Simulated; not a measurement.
LiMg (slab)

Input file:

```
crystal:
  lattice:
    - [6.0253439304, 0.0, 0.0]
    - [-1.0368797563, 5.629476509, 0.0]
    - [0.0, 0.0, 22.8105013686]
  atoms:
    - { symbol: Li, position: [0.1286395062, 0.7475285953, 0.1753578291] }
    - { symbol: Li, position: [0.6286395062, 0.7475285953, 0.1753578291] }
    - { symbol: Mg, position: [0.3786395062, 0.2475285953, 0.1753578291] }
    - { symbol: Mg, position: [0.8786395062, 0.2475285953, 0.1753578291] }
    - { symbol: Li, position: [0.2534479804, 0.4968013262, 0.278767002] }
    - { symbol: Li, position: [0.7534479804, 0.4968013262, 0.278767002] }
    - { symbol: Mg, position: [0.0044038362, 0.9961396828, 0.2827426523] }
    - { symbol: Mg, position: [0.5044038362, 0.9961396828, 0.2827426523] }
    - { symbol: Li, position: [0.3535206334, 0.2494386221, 0.3862475983] }
    - { symbol: Li, position: [0.8535206334, 0.2494386221, 0.3862475983] }
    - { symbol: Mg, position: [0.1464402521, 0.7305985905, 0.3860054452] }
    - { symbol: Mg, position: [0.6464402521, 0.7305985905, 0.3860054452] }
basis:
  ecutwfc: 420
kpoints:
  mp_grid: { grid: [5, 5, 1] }
hamiltonian:
  xc: pbesol
scf:
  occupations: { method: gaussian, width: 0.1 }
output:
  forces: true
  eigenvalues: true
  write_density: true
  write_potential: true
  elf: true
  volumetric_format: npy
efield:
  axis: 3
  dipole_correction: true
  ramp_width: 0.04
```

Launched as:

```sh
dft run input.yaml --threads 1 --pin off --max-ram 3072MiB --backend cpu --events-out ev --progress --plain --runs-dir out
```

The calculation used an electronic-structure code, DFT PBEsol, scalar-relativistic, plane waves, PAW.

The density is the valence pseudo-density of a PAW calculation; it isn't the true density close to the nuclei.

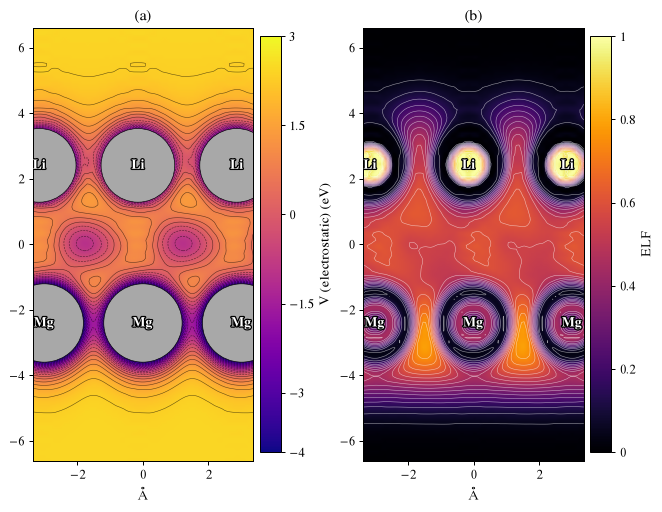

Figure 1. (a) electrostatic potential (local pseudopotential plus Hartree) felt by an electron; (b) electron localisation function on the (010) plane of the calculation cell, a cut from vacuum to vacuum. Grey discs cover the atomic cores in the potential map.

What do the fields say about this system?

Answer. The plane passes through Mg and Li nuclei.
Mg–Mg (3.01 Å): the ELF peaks at about 0.75 between the atoms.
Li–Li (3.01 Å): the ELF reaches about 0.55 near the midpoint.
The features right at Li lie inside the PAW spheres, where the map follows smoothed inner orbitals and isn't to be read closely.
Outside the cores the potential energy rises away from the atoms and is highest in the vacuum; its zero is arbitrary.

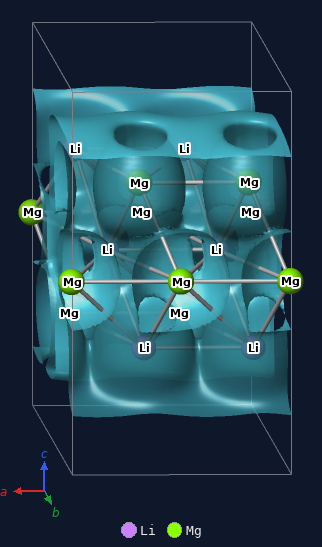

Figure 2. Isosurface of the ELF at 0.55 (cyan), seen at an oblique angle. Core shells and regions of very low density are left out. Sticks mark near contacts.

Describe the localisation domains.

Answer. The surface consists of sheets that run through the cell in two directions, counted in one cell of 12 atoms. Counts are for one cell; the picture repeats the cell along the surface. Along the contacts the grid gives the following. Li–Mg (2.92 Å): the ELF is about 0.45 at the midpoint. Li–Li (2.93 Å): the ELF is about 0.35 at the midpoint.

Does the calculation give a band gap?

Answer. It is metallic or semimetallic at this level of theory: no gap opens.

Time and hardware: the PBEsol single point behind this (12 atoms in its input) took 47 s of wall time on one thread of Arm Neoverse V2, with a peak memory of 0.84 GiB. The host was shared, and the program was a development build.
